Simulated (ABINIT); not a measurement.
# Phonon dispersion of Ta by LDA, PBEsol and PBE

Ta, cubic, space group Im3̄m (No. 229). Each set was computed in ABINIT at the lattice constants that its functional gives at zero pressure. All runs share their settings: phonons by linear response on a 4 × 4 × 4 mesh of wavevectors (a plane-wave cutoff of 680 eV and 12 × 12 × 12 k-points).

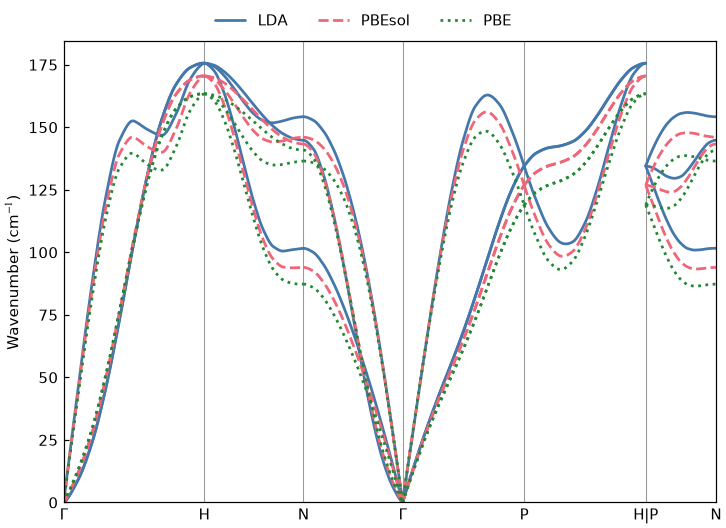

| functional | lattice constants | highest frequency on the path |
| --- | --- | --- |
| LDA | a = 3.243 Å | 176 cm⁻¹ |
| PBEsol | a = 3.281 Å | 170 cm⁻¹ |
| PBE | a = 3.320 Å | 163 cm⁻¹ |

LDA has the smallest cell and the highest top frequency, PBE the largest cell and the lowest: 7.2 % more volume goes with a top frequency 6.9 % lower. At H the lowest branch lies at 176 cm⁻¹ (LDA), 170 cm⁻¹ (PBEsol) and 163 cm⁻¹ (PBE).

Measured cost of this study's runs, whether or not they are used above (ABINIT, Ta, 1 atom, k-mesh 12×12×12, cutoff 25 Ha), on shared hosts:

| run | level | q-mesh | hardware | wall time |
| --- | --- | --- | --- | --- |
| single point | LDA | – | 4 MPI ranks of Intel Xeon Platinum 8375C at 2.90GHz (Ice Lake) | 6.5 s |
| phonons by linear response | LDA | 4×4×4 | 4 MPI ranks of Intel Xeon Platinum 8375C at 2.90GHz (Ice Lake) | 15 min |
| phonon dispersion | LDA | 4×4×4 | 1 thread of Intel Xeon Platinum 8375C at 2.90GHz (Ice Lake) | 0.64 s |
| single point | PBEsol | – | 8 MPI ranks of Arm Neoverse V1 | 5.1 s |
| phonons by linear response | PBEsol | 4×4×4 | 8 MPI ranks of Arm Neoverse V1 | 11 min |
| phonon dispersion | PBEsol | 4×4×4 | 1 thread of Arm Neoverse V1 | 0.53 s |
| single point | PBE | – | 4 MPI ranks of Arm Neoverse V1 | 8.1 s |
| phonons by linear response | PBE | 4×4×4 | 4 MPI ranks of Arm Neoverse V1 | 22 min |
| phonon dispersion | PBE | 4×4×4 | 1 thread of Arm Neoverse V1 | 0.52 s |

Each time is that of one step. Some steps read the files of earlier runs, which need not all be listed here.
